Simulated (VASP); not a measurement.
# Bands of HfB₂ along high-symmetry lines, by element

HfB₂ in the hexagonal space group P6/mmm, a = 3.130 Å and c = 3.477 Å. An r²SCAN calculation by VASP (10 × 10 × 8 k-points). The size of the dots shows how much of each state lies on each element, as shares of the weight projected on atoms.

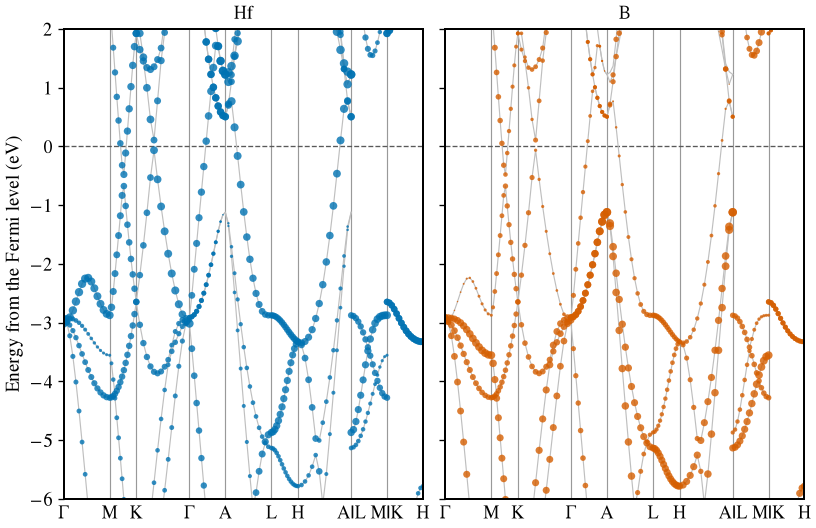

Within 0.3 eV of the Fermi level the states on these lines have 76 % of their weight on Hf and 24 % on B. No spin–orbit coupling is included, which for Hf changes the bands noticeably.

Measured cost: 1.7 min on 2 MPI ranks of AMD EPYC 7R13 (Zen 3), shared host (VASP, SCF and bands, r2SCAN+rVV10, HfB2, 3 atoms, k-mesh 10×10×8, cutoff 420 eV).
